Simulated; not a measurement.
# ε₂ of MoTe₂ by PBEsol, LDA and r²SCAN

MoTe₂, hexagonal, space group P6₃/mmc (No. 194), a = 3.518 Å and c = 13.974 Å. The same cell was run with PBEsol, LDA and r²SCAN on 9 × 9 × 2 k-points with the bands interpolated in between, for independent particles. The plot shows ε₂ for a field across the optic axis.

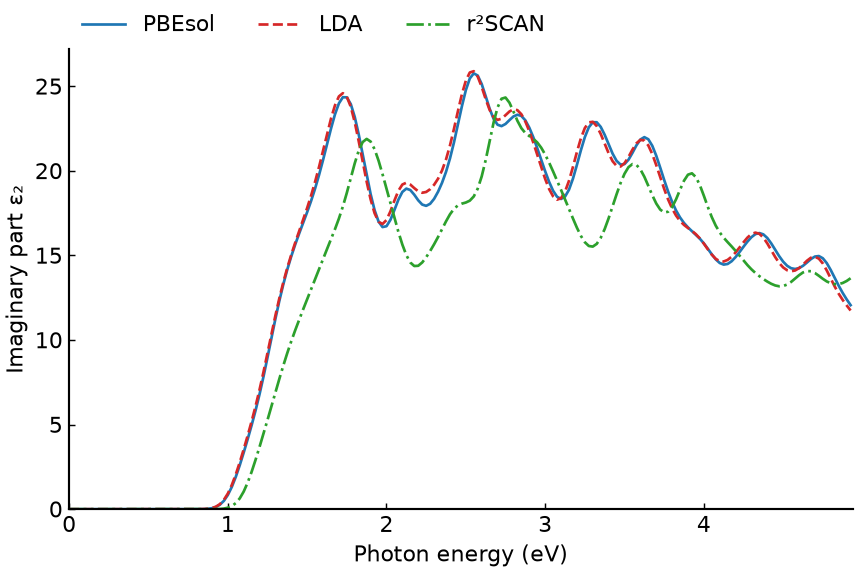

| functional | smallest vertical gap (eV) | ε∞, field across the optic axis |
| --- | --- | --- |
| PBEsol | 1.04 | 21.16 |
| LDA | 1.03 | 21.27 |
| r²SCAN | 1.13 | 19.07 |

r²SCAN opens the widest vertical gap, 1.13 eV, 0.10 eV more than LDA, and has the lowest ε∞. Local fields are left out. With PBEsol the smallest gap of all, 0.76 eV, is indirect; the weak absorption that sets in there needs phonons and is missing here. These functionals as a rule give too small a gap, while the missing spin–orbit coupling, sizeable for Te, as a rule widens it.

Values given without a source come from calculations.

Measured cost of the runs behind these results (SCF, optical response and bands, Te2Mo, 6 atoms, k-mesh 7×7×2, dense mesh 9×9×2), all on 4 threads of Intel Xeon at 2.50GHz (Skylake/Cascade Lake), shared host:

| level | cutoff | wall time |
| --- | --- | --- |
| PBEsol | 420 eV | 3.4 min |
| LDA | 420 eV | 3.2 min |
| r2SCAN | 500 eV | 4.4 min |
